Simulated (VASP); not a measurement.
# Bands of AgI along high-symmetry lines

AgI in the cubic space group F4̄3m, a = 6.473 Å. These bands were taken from an AM05 calculation by VASP (4 × 4 × 4 k-points). Zero is the top of the valence band.

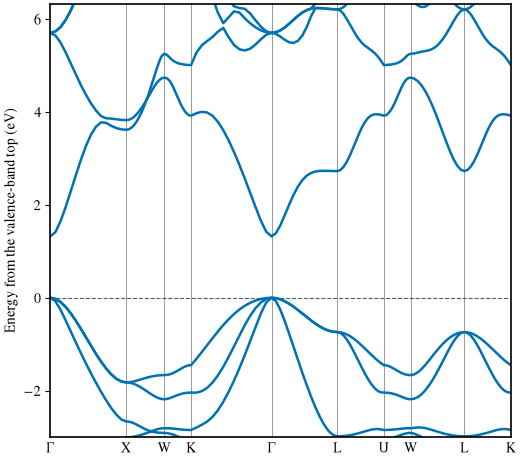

Both band edges lie at Γ on this path. The smallest gap on the path, 1.32 eV, is a vertical one to within 0.01 eV. Gaps from AM05 tend to fall short of measured ones, often by a third or more. No spin–orbit coupling is included, which for I changes the bands noticeably.

Cost of the run (VASP, SCF and bands, AM05, AgI, 2 atoms, k-mesh 4×4×4, cutoff 400 eV): 35 s of wall time on 4 MPI ranks of Intel Xeon Platinum 8488C (Sapphire Rapids), shared host.
